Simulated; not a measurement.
## AlN: convergence and level of theory in optics

Aim: to see which settings the spectrum of AlN depends on, and what each costs. The cell comes from an older database entry, whose edges can differ from later determinations, mostly by under a per cent.

Method: DFT, PBE, plane-wave PAW, default files, scalar-relativistic, independent-particle optical response without local fields.

The database entry behind the starting cell differs from later determinations by our own check (inner coordinate u about 0.002 short), so it need not match the best structure at ambient conditions.

## 1. The starting structure

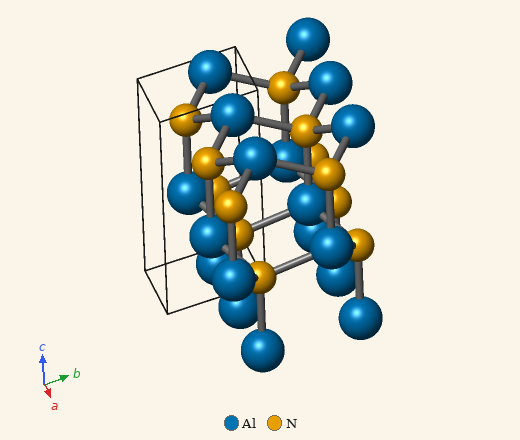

The starting structure, seen slightly off an axis (aluminium blue, nitrogen orange). 3×2×1 cells are drawn. Some periodic images of atoms are drawn too.

As a file:

```cif
data_structure
_symmetry_space_group_name_H-M 'P 1'
_symmetry_Int_Tables_number 1
_cell_length_a 3.1130
_cell_length_b 3.1130
_cell_length_c 4.9810
_cell_angle_alpha 90.000
_cell_angle_beta 90.000
_cell_angle_gamma 120.000
_cell_volume 41.80
loop_
_atom_site_label
_atom_site_type_symbol
_atom_site_fract_x
_atom_site_fract_y
_atom_site_fract_z
_atom_site_occupancy
Al1 Al 0.66667 0.33333 0.50000 1
Al2 Al 0.33333 0.66667 0.00000 1
N3 N 0.66667 0.33333 0.88000 1
N4 N 0.33333 0.66667 0.38000 1
```

## 2. Spectrum

The spectrum is a sum over vertical transitions between filled and empty bands at the fixed density, so many empty bands are needed.

Input file input.yaml:

```yaml
crystal:
  lattice:
    - [3.113, 0.0, 0.0]
    - [-1.5565, 2.695937082, 0.0]
    - [0.0, 0.0, 4.981]
  atoms:
    - { symbol: Al, position: [0.6666666667, 0.3333333333, 0.5] }
    - { symbol: Al, position: [0.3333333333, 0.6666666667, 0.0] }
    - { symbol: "N", position: [0.6666666667, 0.3333333333, 0.88] }
    - { symbol: "N", position: [0.3333333333, 0.6666666667, 0.38] }
kpoints:
  mp_grid: { grid: [8, 8, 5] }
scf:
  occupations: { method: fixed }
hamiltonian:
  xc: pbe
  pseudopotentials: { kind: paw }
output:
  optics:
    e_range: [0, 20]
    de: 0.05
    sigma: 0.1
    nscf_kmesh: { grid: [12, 12, 6] }
    bands: { spectra_wanted_up_to: 20 }
```

Command:

```console
dft run input.yaml --threads 4 --pin off --max-ram 8192MiB --backend cpu --events-out ev --progress --plain --runs-dir out
```

Numbers of over 12 decimals in the logs are rounded to 6 here.

Log:

```text
[...]
Crystal: 4 atoms, lattice volume = 41.803 Å³
Basis set: ecut = 420 eV, 809 PW (Γ)
Bands: 12, of which v1, the nominal top of the filled ones, is band 8 counted from 1 (7 counted from 0)
[...]
Space group: P63mc (ITA 186), of the structure as read, at distance tolerance 3.5e-5 Å
k-points: 30 of 320 (time reversal used)
[...]
preconditioner: auto → none  [insulator: Δε(μ)=4.209 eV  Ē_g=13.125 eV  n_scr=2 (ndim 8)  ℏωp=23.0 eV  f_vac=0.000  ε∞_Penn≈4.1]
[...]
SCF 1 converged in 7 iterations: F = -1848.497750 eV  dr2 = 7.34e-13
[...]
SCF converged after 7 iterations
Free energy (F): -1848.497750 eV
[...]
Fermi energy:    7.119498 eV
[...]
(head of the table of spectra)
# eps_inf(xx yy zz) = 4.589924 4.589924 4.772331
# eps_inf_bands = all
# eps_inf_summed_bands(xx yy zz) = 4.553137 4.553137 4.735980
# eps_inf_completed(xx yy zz) = 4.589924 4.589924 4.772331
# k_sum = mesh_cells
# eps2_relative_error = 0.0012
# eps_inf_relative_error = 0.0038
# f_sum_n_eff(xx yy zz) = 12.415622 12.415622 12.407312 of n_electrons = 16.000000
# f_sum_n_eff_momentum_only(xx yy zz) = 13.208674 13.208674 13.223000
# n_bands = 31
# n_bands_set_by = photon_energy
# valid_up_to_ev = 30.295759
# evaluated_top_ev = 48.550000
# all_electron_strengths = true
# band_completion = completed
# lanczos_steps = 8
# wanted_up_to_ev = 20.000000
# change_inside_cells = 0.0012 (estimated)
```

It took 14 s on 4 threads of Arm Neoverse V1, shared host; peak memory 0.68 GiB.

This step gave:

| Property | Result |
| --- | --- |
| electronic dielectric constant ε∞, mean over x, y and z (by symmetry where fewer were run) | 4.651 |
| absorption onset, first axis (α over 10⁴ cm⁻¹, or the direct gap if that lies higher) | 4.380 eV |
| main peak of Im epsilon, first axis | 7.959 eV |
| least direct gap on the mesh | 4.213 eV |
| bands summed | 31 |
| spectra valid up to | 30.30 eV |
| program's estimate of the k-sum error in Im epsilon | 0.12 % |
| electrons in the f-sum | 12.42 |

The Im ε has structure finer than the step of the table below, so its rows give means over 2 eV, whole bins alone (the curve runs from 0 to 20 eV). Peaks (eV: height): E ∥ x or y 8.0: 10.0, 10.8: 7.49, 11.8: 6.00; E ∥ z 6.7: 10.2, 7.5: 10.1, 9.9: 7.65, 10.6: 6.32, 11.8: 7.90.

Table of Im ε by photon energy; means over each step:

```
photon energy (eV)  E ∥ x or y  E ∥ z
                 2           0      0
                 4       0.173  0.244
                 6        2.75   4.61
                 8        7.71   6.03
                10        5.06   5.69
                12        5.16   5.05
                14        3.02   2.71
                16        1.23   1.26
                18       0.546  0.539
```

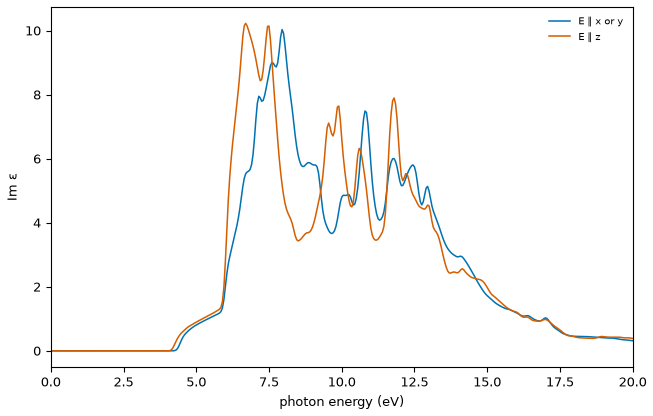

Im ε, plotted against photon energy.

## 3. Static response with local fields, r2SCAN

A static field by perturbation theory: the induced potential is included, and the Born charges come with it.

This step: DFT, r2SCAN, plane-wave PAW, default files, scalar-relativistic, static field response by perturbation theory with local fields.

Changes to input.yaml since step 2:

```diff
@@ -15,10 +15,4 @@
 hamiltonian:
-  xc: pbe
+  xc: r2scan
   pseudopotentials: { kind: paw }
-output:
-  optics:
-    e_range: [0, 20]
-    de: 0.05
-    sigma: 0.1
-    nscf_kmesh: { grid: [12, 12, 6] }
-    bands: { spectra_wanted_up_to: 20 }
+dielectric: {}
```

Log:

```text
[...]
Crystal: 4 atoms, lattice volume = 41.803 Å³
Basis set: ecut = 500 eV, 1087 PW (Γ), exchange–correlation on 96×96×160 points (64 copies of the dense FFT grid, shifted against one another)
Bands: 12, of which v1, the nominal top of the filled ones, is band 8 counted from 1 (7 counted from 0)
[...]
k-points: 93 of 320 (irreducible under 2 space group operations, time reversal used)
[...]
SCF 1 converged in 9 iterations: F = -1856.968577 eV  dr2 = 3.74e-12
[...]
DFPT response loops at Γ: preconditioner auto → none (the input reference at scf.mixing.eps_inf says where Resta's filter doesn't serve); β = 0.50; Broyden in place of MSR1
[...]
Bands: 9, of which v1, the nominal top of the filled ones, is band 8 counted from 1 (7 counted from 0)
k-points: 60 of 384 (irreducible under 4 space group operations, time reversal used)
[...]
SCF 1 converged in 2 iterations: F = -1856.964251 eV  dr2 = 9.23e-8
[...]
SCF converged after 9 iterations
Free energy (F): -1856.968577 eV
[...]
Fermi energy:    6.859082 eV
[...]
ε∞ (high-frequency dielectric tensor):
[...]
solved inside a basis spanned on kpoints, on 8×8×6 k-points, its susceptibility summed on 12×12×6: ε∞ is read to err by 1.2e-2, Z* by 1.1e-2 e (field_mesh: kpoints solves on kpoints); Z* is corrected for what the basis lacks
```

Run time: 25 s. Hardware: 4 threads; peak memory 0.75 GiB.

This step gave:

```
electronic dielectric constant ε∞, mean over x, y and z (by symmetry where fewer were run) : 4.207
```

ε∞ with local fields:

```
4.15 0.00 0.00
0.00 4.15 0.00
0.00 0.00 4.32
```

Diagonal elements. Born, by row:

```
atom  Z*xx (e)  Z*yy (e)  Z*zz (e)
 Al1     2.529     2.529     2.677
 Al2     2.529     2.529     2.677
  N3    -2.529    -2.529    -2.677
  N4    -2.529    -2.529    -2.677
```

The principal values of the ε∞ with local fields are 4.15, 4.15 and 4.32.

## 4. Norm-conserving files

Norm-conserving potentials need a higher cutoff and treat the core region otherwise than PAW, so they check the potentials.

This step: DFT, PBE, plane waves, norm-conserving files, scalar-relativistic, independent-particle optical response without local fields.

Changes to input.yaml since step 3:

```diff
@@ -15,4 +15,10 @@
 hamiltonian:
-  xc: r2scan
-  pseudopotentials: { kind: paw }
-dielectric: {}
+  xc: pbe
+  pseudopotentials: { kind: nc }
+output:
+  optics:
+    e_range: [0, 20]
+    de: 0.05
+    sigma: 0.1
+    nscf_kmesh: { grid: [12, 12, 6] }
+    bands: { spectra_wanted_up_to: 20 }
```

Log:

```text
[...]
Crystal: 4 atoms, lattice volume = 41.803 Å³
Basis set: ecut = 1240 eV, 4127 PW (Γ)
Bands: 12, of which v1, the nominal top of the filled ones, is band 8 counted from 1 (7 counted from 0)
[...]
k-points: 30 of 320 (time reversal used)
[...]
SCF 1 converged in 7 iterations: F = -929.125551 eV  dr2 = 4.66e-10
[...]
SCF converged after 7 iterations
Free energy (F): -929.125551 eV
[...]
Fermi energy:    7.098573 eV
[...]
(head of the table of spectra)
# eps_inf(xx yy zz) = 4.582027 4.582027 4.763004
# eps_inf_bands = all
# eps_inf_summed_bands(xx yy zz) = 4.547882 4.547882 4.729358
# eps_inf_completed(xx yy zz) = 4.582027 4.582027 4.763004
# k_sum = mesh_cells
# eps2_relative_error = 0.0003
# eps_inf_relative_error = 0.0038
# f_sum_n_eff(xx yy zz) = 12.303519 12.303519 12.303821 of n_electrons = 16.000000
# f_sum_n_eff_momentum_only(xx yy zz) = 14.067115 14.067115 14.082886
# n_bands = 31
# n_bands_set_by = photon_energy
# valid_up_to_ev = 30.283817
# evaluated_top_ev = 48.650000
# band_completion = completed
# lanczos_steps = 14
# wanted_up_to_ev = 20.000000
# change_inside_cells = 0.0012 (estimated)
```

Wall time 36 s (4 threads); peak memory 0.95 GiB; 2.4 min of CPU time.

This step gave:

- electronic dielectric constant ε∞, mean over x, y and z (by symmetry where fewer were run): 4.642
- absorption onset, first axis (α over 10⁴ cm⁻¹, or the direct gap if that lies higher): 4.382 eV
- main peak of Im epsilon, first axis: 7.948 eV
- least direct gap on the mesh: 4.214 eV
- spectra valid up to: 30.28 eV
- program's estimate of the k-sum error in Im epsilon: 0.03 %
- electrons in the f-sum: 12.30

The Im ε, E ∥ x or y has structure finer than the step of the table below, so its rows give means over 2 eV, whole bins alone (the curve runs from 0 to 20 eV). Peaks (eV: height): base run 8.0: 10.0, 10.8: 7.49, 11.8: 6.00; norm-conserving files 8.0: 10.1, 10.8: 7.44, 11.8: 5.99.

The runs together, line E ∥ x or y. Table of Im ε, E ∥ x or y by photon energy; means over each step:

```
photon energy (eV)  base run  norm-conserving files
                 2         0                      0
                 4     0.173                  0.172
                 6      2.75                   2.76
                 8      7.71                   7.73
                10      5.06                   5.05
                12      5.16                   5.15
                14      3.02                   2.97
                16      1.23                   1.21
                18     0.546                  0.543
```

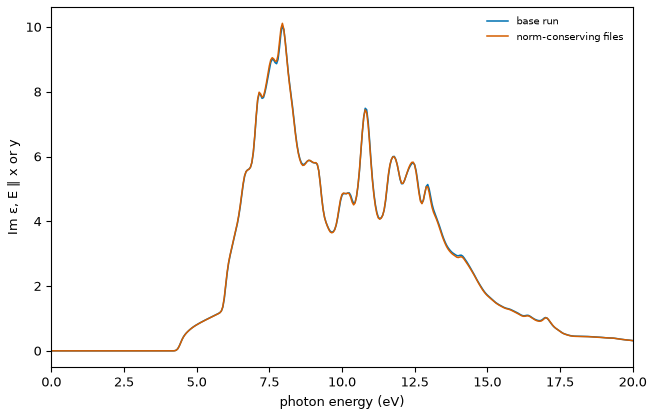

Im ε, E ∥ x or y against photon energy.

ε∞ hardly moves (4.651 to 4.642), the least direct gap stays at 4.21 eV, the onset stays at 4.38 eV and the main peak hardly moves (7.959 to 7.948 eV), at 2.6 times the base run's time.

## 5. What came out

```json
{"electronic dielectric constant ε∞, mean over x, y and z (by symmetry where fewer were run) (independent particles)": "4.65", "absorption onset, first axis (α over 10⁴ cm⁻¹, or the direct gap if that lies higher)": "4.38 eV", "main peak of Im epsilon, first axis": "7.96 eV", "electronic dielectric constant ε∞, mean over x, y and z (by symmetry where fewer were run) (static response with local fields, r2SCAN)": "4.21"}
```

ε∞ changes by under 1 % in “norm-conserving files”. The absorption coefficient passes 10⁴ cm⁻¹ at 4.38 eV, in the ultraviolet, so the visible is passed. In the base spectrum excitons and phonon-assisted transitions are missing, and so are local fields; PBE gaps are as a rule too small, which pulls the onset down and ε∞ up. In the base run ε includes the program's bounded estimate of what the bands above those summed add.

[Logs are printed without paths, hosts, clocks, repeated set-up lines and the standing remarks that a program may print on its own settings, such as how far it seeks lower states.]

[Hosts, paths, dates, database ids (printed as entryN), source tags and the programs' standing remarks are cut or masked in the printed files.]
